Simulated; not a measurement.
## Single-point calculation, with input and output: Hf₃HN₃

System: Hf₃HN₃ (slab, 7 atoms in the cell).
Method: DFT, PBEsol, plane waves, PAW, no spin polarisation.

The structure derives from an entry of the Crystallography Open Database. Figures and captions count atoms from 1; the log counts them from 0 in places.

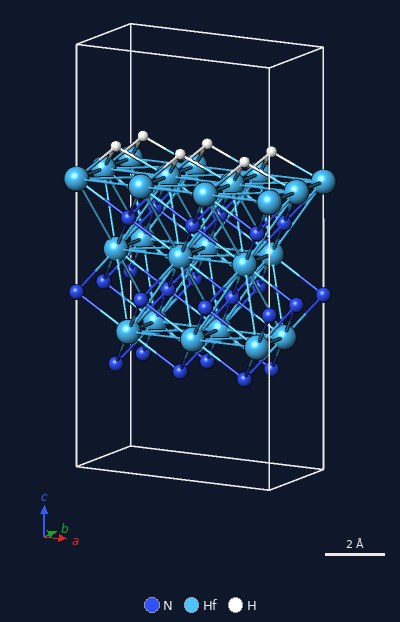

*The input geometry (ball-and-stick view of the 3 × 2 repeat of the cell, with the vacuum cut short, seen slightly off an axis).*

The input
```yaml
crystal:
  lattice:
    - [3.1830776025, 0.0, 0.0]
    - [-1.5915388013, 2.756626066, 0.0]
    - [0.0, 0.0, 25.4974299482]
  atoms:
    - { symbol: "N", position: [0.3333333333, 0.6666666667, 0.3333669321] }
    - { symbol: Hf, position: [0.6666666667, 0.3333333333, 0.3843323037] }
    - { symbol: "N", position: [0.0, 0.0, 0.4352976751] }
    - { symbol: Hf, position: [0.3333333333, 0.6666666667, 0.4872491629] }
    - { symbol: "N", position: [0.6666666667, 0.3333333333, 0.5370245865] }
    - { symbol: Hf, position: [0.0, 0.0, 0.5868477275] }
    - { symbol: H, position: [0.3333333333, 0.6666666667, 0.6245805307] }
basis:
  ecutwfc: 420
kpoints:
  mp_grid: { grid: [9, 9, 1] }
hamiltonian:
  xc: pbesol
scf:
  occupations: { method: gaussian, width: 0.1 }
  n_extra_bands: 1
output:
  forces: true
  eigenvalues: true
efield:
  axis: 3
  dipole_correction: true
  ramp_width: 0.04
```

Command:
```bash
dft run input.yaml --threads 1 --pin off --max-ram 2560MiB --backend cpu --events-out ev --progress --plain --runs-dir out
```

Log
```
scf.n_extra_bands = 1 over 47 filled bands (N_el = 94.0): the run solves 48 bands
Engine: dft, x86_64-unknown-linux-gnu
Pseudopotentials: kind: paw
Pseudopotential: N, paw, valence charge 5, recommended cutoff 420 eV (normal), N.paw
Pseudopotential: Hf, paw, valence charge 26, recommended cutoff 420 eV (normal), Hf.paw
Pseudopotential: H, paw, valence charge 1, recommended cutoff 420 eV (normal), H.paw
Functional definition: PBEsol
  exchange = pbesol_x
  correlation = pbesol_c
Crystal: 7 atoms, lattice volume = 223.729 Å³
Basis set: ecut = 420 eV, 4405 PW (Γ), exchange–correlation on 48×48×360 points (8 copies of the dense FFT grid, shifted against one another)
Bands: 48, of which v1, the nominal top of the filled ones, is band 47 counted from 1 (46 counted from 0)
Symmetry: 6 space group operations
Space group: P3m1 (ITA 156), of the structure as read, at distance tolerance 6.1e-5 Å
k-points: 12 of 81 (time reversal used)
Non-local potential: N, projectors of the file, l = 0: 2, l = 1: 2, l = 2: 1
Non-local potential: Hf, projectors of the file, l = 0: 3, l = 1: 2, l = 2: 2, l = 3: 3
Non-local potential: H, projectors of the file, l = 0: 2, l = 1: 1
PAW form: soft (Blöchl's): semilocal exchange-correlation on the pseudo side does not see the compensation charge
PAW frozen core: N, regenerated for the run's functional, and the local potential with it (the file was generated under x = pbe(κ = 0.804, μ = 0.2195149727645171), c = pbe(β = 0.06672455060314922))
PAW frozen core: Hf, regenerated for the run's functional, and the local potential with it (the file was generated under x = pbe(κ = 0.804, μ = 0.2195149727645171), c = pbe(β = 0.06672455060314922))
PAW one-centre angular grid: N, 110 points (default); XC on 64 Gauss nodes
PAW one-centre angular grid: Hf, 590 points (default); XC on 64 Gauss nodes
PAW one-centre angular grid: H, 110 points (default); XC on 64 Gauss nodes
Initial density: superposition of atomic densities (neutral atoms: chi_scale 0, normalization atom), corrected by the library's trained network
Initial wavefunctions: pseudopotential atomic-orbital guess
Functional: x = pbesol(κ = 0.804, μ = 0.12345679012345678), c = pbesol(β = 0.046)
SCF iter   1: F=—  HF=-47952.872224 eV  |F-HF|=—  |Δ(HF+E_count)|=         —  Δρ=1.07e-2  dr2=2.42e0  ethr=1.77e-3  p=0.189 e·Å  D=1.53e-1 V/Å  ΔV_dip=-3.90 eV  dr2_dipole=6.92e-1  V_vac-E_F(+/−)=4.05/7.95 eV  ⟨swp⟩=6.5  Hψ=2674  notcnv=0
efield: sawtooth ramp at fractional position 0.9590 (placed from the atoms, in the widest stretch of the axis that holds none; the zero of the levels goes with the place), width 0.0400; the density the first Hamiltonian is built on has a dipole p = 0.189 e·Å; the dipole correction subtracts the counter field D = 1.53e-1 V/Å, which shifts the + side's vacuum level by -3.90 eV against the − side's; the planar-averaged density in the ramp window peaks in size at 1.4e-5 e/Å³
preconditioner: auto → LDOS  [insulator: Δε(μ)=0.133 eV  Ē_g=14.501 eV  σ=0.100 eV  W_gap=0.57  n_scr=48 (ndim 8)  ℏωp=23.3 eV  f_vac=0.624  D(μ)=0.39/eV (n_scr^D=4)  ε∞_Penn≈3.6  β→1.0]
SCF iter   2: F=—  HF=-47964.175562 eV  |F-HF|=—  |Δ(HF+E_count)|=    1.13e1  Δρ=1.27e-1  dr2=6.23e2  ethr=1.77e-3  p=0.467 e·Å  D=3.78e-1 V/Å  ΔV_dip=-9.64 eV  dr2_dipole=2.32e2  V_vac-E_F(+/−)=1.36/11.00 eV  ⟨swp⟩=3.4  Hψ=1272  notcnv=0  recentre
SCF iter   3: F=—  HF=-47952.836592 eV  |F-HF|=—  |Δ(HF+E_count)|=    1.13e1  Δρ=9.01e-3  dr2=1.95e0  ethr=1.77e-3  p=0.194 e·Å  D=1.57e-1 V/Å  ΔV_dip=-4.00 eV  dr2_dipole=5.84e-1  V_vac-E_F(+/−)=4.00/8.00 eV  ⟨swp⟩=2.4  Hψ=1223  notcnv=0
SCF iter   4: F=—  HF=-47952.764479 eV  |F-HF|=—  |Δ(HF+E_count)|=   7.21e-2  Δρ=6.15e-3  dr2=7.19e-1  ethr=1.77e-3  p=0.206 e·Å  D=1.67e-1 V/Å  ΔV_dip=-4.25 eV  dr2_dipole=2.18e-1  V_vac-E_F(+/−)=3.97/8.22 eV  ⟨swp⟩=1.3  Hψ=760  notcnv=0
SCF iter   5: F=—  HF=-47952.719161 eV  |F-HF|=—  |Δ(HF+E_count)|=   4.53e-2  Δρ=2.23e-3  dr2=1.56e-1  ethr=7.64e-4  p=0.226 e·Å  D=1.83e-1 V/Å  ΔV_dip=-4.66 eV  dr2_dipole=5.92e-2  V_vac-E_F(+/−)=3.68/8.34 eV  ⟨swp⟩=2.2  Hψ=1043  notcnv=0
SCF iter   6: F=—  HF=-47952.724234 eV  |F-HF|=—  |Δ(HF+E_count)|=   5.07e-3  Δρ=2.66e-3  dr2=3.37e-1  ethr=1.66e-4  p=0.229 e·Å  D=1.85e-1 V/Å  ΔV_dip=-4.71 eV  dr2_dipole=1.25e-1  V_vac-E_F(+/−)=3.58/8.29 eV  ⟨swp⟩=1.3  Hψ=704  notcnv=0
SCF iter   7: F=—  HF=-47952.716938 eV  |F-HF|=—  |Δ(HF+E_count)|=   7.30e-3  Δρ=5.72e-4  dr2=5.96e-3  ethr=1.66e-4  p=0.222 e·Å  D=1.80e-1 V/Å  ΔV_dip=-4.59 eV  dr2_dipole=1.97e-3  V_vac-E_F(+/−)=3.69/8.28 eV  ⟨swp⟩=1.4  Hψ=584  notcnv=0
SCF iter   8: F=—  HF=-47952.717712 eV  |F-HF|=—  |Δ(HF+E_count)|=   7.74e-4  Δρ=4.58e-4  dr2=1.05e-2  ethr=6.34e-6  p=0.216 e·Å  D=1.75e-1 V/Å  ΔV_dip=-4.45 eV  dr2_dipole=4.46e-3  V_vac-E_F(+/−)=3.78/8.23 eV  ⟨swp⟩=2.1  Hψ=966  notcnv=0
SCF iter   9: F=—  HF=-47952.717310 eV  |F-HF|=—  |Δ(HF+E_count)|=   4.02e-4  Δρ=2.93e-4  dr2=3.37e-3  ethr=6.34e-6  p=0.219 e·Å  D=1.77e-1 V/Å  ΔV_dip=-4.51 eV  dr2_dipole=1.09e-3  V_vac-E_F(+/−)=3.72/8.24 eV  ⟨swp⟩=2.0  Hψ=687  notcnv=0
SCF iter  10: F=—  HF=-47952.717221 eV  |F-HF|=—  |Δ(HF+E_count)|=   8.95e-5  Δρ=7.55e-5  dr2=1.65e-4  ethr=3.59e-6  p=0.219 e·Å  D=1.77e-1 V/Å  ΔV_dip=-4.52 eV  dr2_dipole=6.63e-5  V_vac-E_F(+/−)=3.72/8.24 eV  ⟨swp⟩=1.8  Hψ=706  notcnv=0
SCF iter  11: F=—  HF=-47952.717208 eV  |F-HF|=—  |Δ(HF+E_count)|=   1.30e-5  Δρ=3.45e-5  dr2=4.30e-6  ethr=1.75e-7  p=0.220 e·Å  D=1.78e-1 V/Å  ΔV_dip=-4.53 eV  dr2_dipole=4.09e-7  V_vac-E_F(+/−)=3.72/8.24 eV  ⟨swp⟩=2.2  Hψ=910  notcnv=0
SCF iter  12: F=—  HF=-47952.717079 eV  |F-HF|=—  |Δ(HF+E_count)|=   1.29e-4  Δρ=1.49e-5  dr2=7.52e-6  ethr=4.57e-9  p=0.220 e·Å  D=1.78e-1 V/Å  ΔV_dip=-4.53 eV  dr2_dipole=2.64e-6  V_vac-E_F(+/−)=3.71/8.24 eV  ⟨swp⟩=2.8  Hψ=1127  notcnv=0
SCF iter  13: F=—  HF=-47952.717079 eV  |F-HF|=—  |Δ(HF+E_count)|=   1.77e-7  Δρ=9.41e-6  dr2=3.53e-7  ethr=4.57e-9  p=0.220 e·Å  D=1.78e-1 V/Å  ΔV_dip=-4.53 eV  dr2_dipole=5.60e-8  V_vac-E_F(+/−)=3.71/8.24 eV  ⟨swp⟩=2.0  Hψ=887  notcnv=0
SCF iter  14: F=-47952.717079 eV  HF=-47952.717079 eV  |F-HF|=3.30e-9  |Δ(HF+E_count)|=   3.86e-8  Δρ=2.04e-6  dr2=2.86e-8  ethr=1.06e-10  p=0.220 e·Å  D=1.78e-1 V/Å  ΔV_dip=-4.53 eV  dr2_dipole=7.36e-9  V_vac-E_F(+/−)=3.72/8.24 eV  ⟨swp⟩=6.8  Hψ=3068  notcnv=0
SCF 1 converged in 14 iterations: F = -47952.717079 eV  dr2 = 2.86e-8
  greatest PAW one-centre occupation: 0.998 electrons in one spin orbital (limit 2), on the Hf atom at site 5 (counted from 0), in its partial waves of l = 3
```

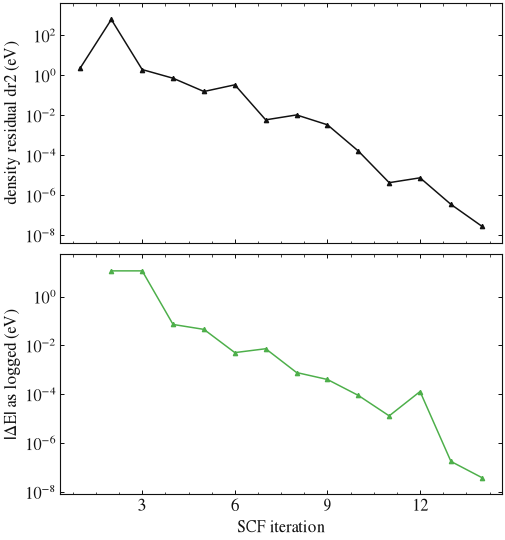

*Convergence of the self-consistent field: density residual dr2 and size of the energy change against the SCF iteration.*

The residual falls unevenly and jumps up by a factor of two or more 2 times on the way down.

```
SCF converged after 14 iterations
Free energy (F): -47952.717079 eV
Harris-Foulkes:  -47952.717079 eV  (|F-HF|=3.30e-9)
Internal energy: -47952.711657 eV  (E = F + TS)
E sigma→0 (E₀):  -47952.714368 eV
Entropy (-TS):   -0.005422 eV (-0.775 meV/atom)
Fermi energy:    3.119455 eV
Dipole field:    D = 0.177673 V/Å  (p = 0.219676 e·Å, saw-weighted, corrected)
Work function:   Φ+ = 3.7137 eV   Φ− = 8.2439 eV
Levels:          The Fermi level and band energies are counted from a zero that moves with the ramp; work functions are not
--- Per-component energies (eV) ---
  E_band       = -1312.569821
  E_kinetic    = 1672.754901
  E_local      = -203545.395940  (includes V_loc(G=0)·N_el)
  E_nonlocal   = -3576.014870
  E_hartree    = 100485.308262
  E_xc         = -1080.867227
  E_vxc        = -1038.258858  (∫ρ·V_xc dr)
  E_paw        = -20788.012680  (= ΣΔE_a)
  E_vpaw       = 4203.936456  (= ΣTr[D̂ρ^β])
  E_aug_tail   = -0.000882  (compensation charges beyond the density's cutoff)
  E_efield     = 0.019515  (sawtooth field / dipole correction)
  E_vefield    = -0.181386  (∫n·V_field dr)
  E_ewald      = 78875.659694
  E_core_change = 3.837571  (= ΣΔE_core)
  E_smearing   = -0.005422  (= −TS)
  E_closure    = 0.000000  (closes the sum)
  Σ components = -47952.717079   (vs F -47952.717079, Δ=0.00e0)
--- Forces (eV/Å), atoms counted from 1 ---
  atom   1  N     -0.00000000     0.00000000     5.24962964
  atom   2  Hf    -0.00000000     0.00000000    -7.00862459
  atom   3  N      0.00000000     0.00000000     1.75837140
  atom   4  Hf     0.00000000    -0.00000000    -0.00541158
  atom   5  N      0.00000000    -0.00000000     0.01604776
  atom   6  Hf    -0.00000000     0.00000000    -0.01047862
  atom   7  H      0.00000000    -0.00000000     0.00048740
  max |Σ_I F_I| component: 2.14e-5 eV/Å
--- Band table (eV; the first three rows and the last of 12) ---
  k-point 0: bands = ["-59.5533", "-59.4349", "-57.9021", "-28.7531", "-28.1684", "-28.0283", "-28.0283", "-27.8322", "-27.8322", "-26.7575", "-26.3382", "-26.3382", "-13.7896", "-12.3319", "-9.4924", "-9.4873", "-9.4873", "-9.4730", "-9.4314", "-9.4314", "-9.3952", "-9.3868", "-9.3785", "-9.3785", "-9.3685", "-9.3586", "-9.3586", "-9.2761", "-8.8747", "-7.8442", "-7.8369", "-7.8369", "-7.7951", "-7.7951", "-7.7507", "-7.7033", "-5.4176", "-3.1037", "-2.6179", "-2.6179", "-1.0604", "-0.8679", "-0.8679", "1.8554", "2.8720", "2.8720", "2.9843", "3.5443"]
  k-point 1: bands = ["-59.5479", "-59.4304", "-57.8971", "-28.7247", "-28.2027", "-28.0852", "-28.0504", "-27.9132", "-27.8481", "-26.7407", "-26.4279", "-26.3570", "-13.6146", "-12.3137", "-9.4858", "-9.4815", "-9.4784", "-9.4679", "-9.4368", "-9.4319", "-9.3971", "-9.3931", "-9.3753", "-9.3749", "-9.3635", "-9.3585", "-9.3572", "-9.2843", "-8.8377", "-7.8406", "-7.8329", "-7.8321", "-7.8015", "-7.7961", "-7.7593", "-7.6946", "-5.1696", "-3.4610", "-2.5434", "-2.2490", "-1.5671", "-0.9450", "-0.8752", "1.6130", "2.3925", "2.9032", "2.9071", "3.4504"]
  k-point 2: bands = ["-59.5342", "-59.4189", "-57.8846", "-28.6588", "-28.3895", "-28.1444", "-28.1055", "-28.0818", "-27.8885", "-26.7021", "-26.6449", "-26.4043", "-13.2248", "-12.2757", "-9.4709", "-9.4669", "-9.4581", "-9.4519", "-9.4437", "-9.4341", "-9.4182", "-9.3950", "-9.3786", "-9.3718", "-9.3586", "-9.3569", "-9.3351", "-9.3032", "-8.7154", "-7.8303", "-7.8206", "-7.8199", "-7.8127", "-7.7996", "-7.7784", "-7.6828", "-4.5873", "-3.7274", "-2.4636", "-2.4382", "-1.8309", "-1.2387", "-1.0962", "1.0991", "1.7555", "2.7340", "2.9145", "3.3781"]
  k-point 11: bands = ["-59.5010", "-59.3913", "-57.8543", "-28.6101", "-28.6053", "-28.4684", "-28.2910", "-28.1657", "-28.1549", "-26.8489", "-26.8271", "-26.6009", "-12.7060", "-11.9804", "-9.4739", "-9.4533", "-9.4515", "-9.4319", "-9.4158", "-9.4095", "-9.4025", "-9.3934", "-9.3866", "-9.3747", "-9.3637", "-9.3501", "-9.3016", "-9.3005", "-8.3337", "-7.8324", "-7.8266", "-7.8193", "-7.8059", "-7.7787", "-7.7618", "-7.5784", "-3.9222", "-3.5127", "-2.9611", "-2.4530", "-2.3045", "-1.9762", "-1.7837", "1.0798", "2.4039", "2.4044", "2.5541", "4.3543"]
```

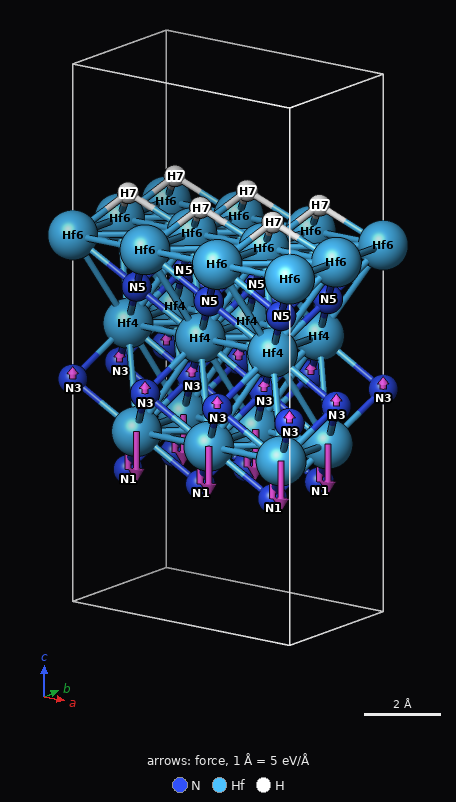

*Forces on the atoms as pink arrows (ball-and-stick view of the 3 × 2 repeat of the cell, with the vacuum cut short, seen slightly off an axis; atoms are numbered from 1 in the order of the input); the smallest are left out.*

The largest act on Hf2 (7.01 eV/Å); N1 (5.25 eV/Å). The geometry is not a stationary point of this energy.

Results in brief

- outcome: converged
- electrons treated: 94
- free energy: −47952.7171 eV
- Fermi energy: 3.119 eV
- gap on the k-point mesh: 0.18 eV
- largest force (length of the vector): 7.009 eV/Å
- hardware: 1 thread of Intel Xeon @ 2.70GHz, 189 GiB of memory available, shared host
- wall time: 20 s
- peak memory: 0.49 GiB

Settings chosen away from the usual ones: scf.n_extra_bands set to 1. Spin–orbit coupling is left out, which matters for Hf.
